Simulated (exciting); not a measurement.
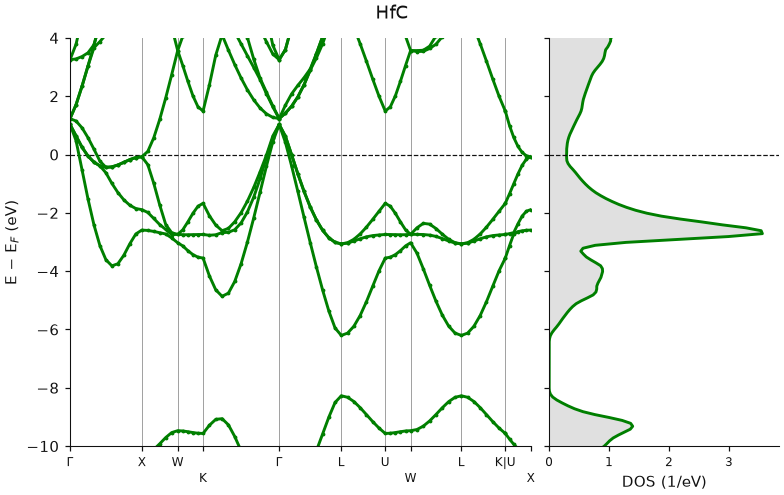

Band structure and density of states. Energies are counted from the Fermi level.

Question: What lattice type does the k path imply?

Answer: A face-centred cubic lattice: the path Γ–X–W–K–Γ–L–U–W–L–K|U–X runs through the special points of its Brillouin zone.

System: rocksalt HfC, space group Fm-3m, 2 atoms in the primitive cell; cubic a = 4.650 Å.

Computed with exciting sodium: LDA, all-electron LAPW+lo, shipped species files, valence relativity iora*, no spin polarisation, no spin-orbit coupling, 10×10×10 k mesh, Fermi-Dirac smearing of 0.05 eV.

Question: Is there a gap at the Fermi level?

Answer: A metal: 4 bands cross the Fermi level along this path.

Question: Which levels at W lie nearest to the Fermi level?

Answer: At W the nearest levels lie 2.74 eV below and 3.57 eV above the Fermi level.

Question: On which lines of the path do bands cross the Fermi level?

Answer: Bands cross the Fermi level on Γ–X, X–W, K–Γ, Γ–L and U–X, and not on W–K, L–U, U–W, W–L and L–K.

Question: What is the density of states at the Fermi level?

Answer: The density of states at the Fermi level is about 0.29 per eV and cell (mean within 0.25 eV), or 0.15 per atom.

Spin-orbit coupling is left out, which matters for Hf. Bands are joined in order of energy, so crossings between the computed points show as kinks or gaps.

Time and hardware: the LDA band structure behind this (2 atoms in its input) took 4.1 min of wall time on one thread of Arm Neoverse V1. The command was `OMP_NUM_THREADS=1 exciting_smp`. The host was shared, so the time is rough.
